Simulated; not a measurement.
# The crystal structure of AgO

AgO (space group I4̄2m, No. 121), a = 4.899 Å and c = 9.169 Å. The picture shows the structure after relaxing cell and atoms with PBEsol.

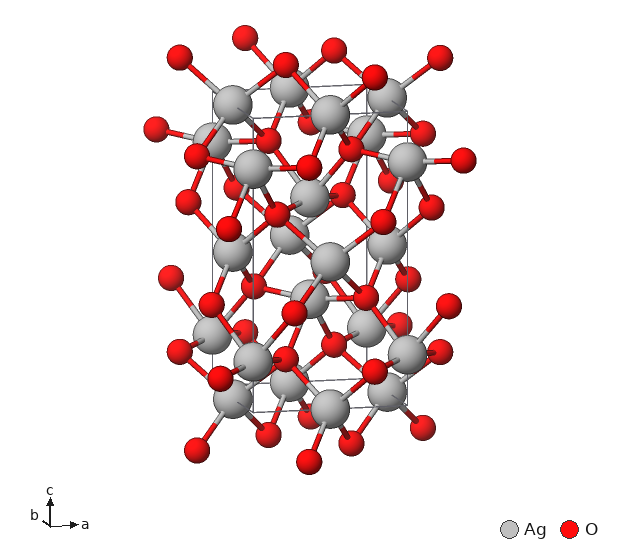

The frame is the conventional cell. Atoms beyond the cell are drawn where they complete the neighbours of those inside.

**How many O atoms surround each Ag, and how far away?** Four O, 2.00–2.22 Å away.

**And seen from O: to which atoms is it bound?** To four Ag.

**Which formula do these two numbers give?** Each Ag has 4 bonds to O and each O has 4 to Ag, so there is 4/4 = 1 O for each Ag: AgO.

The run (cell relaxation, PBEsol, AgO, 8 atoms, k-mesh 10×10×10, cutoff 420 eV) took 63 s on 4 threads of Arm Neoverse V1, shared host.
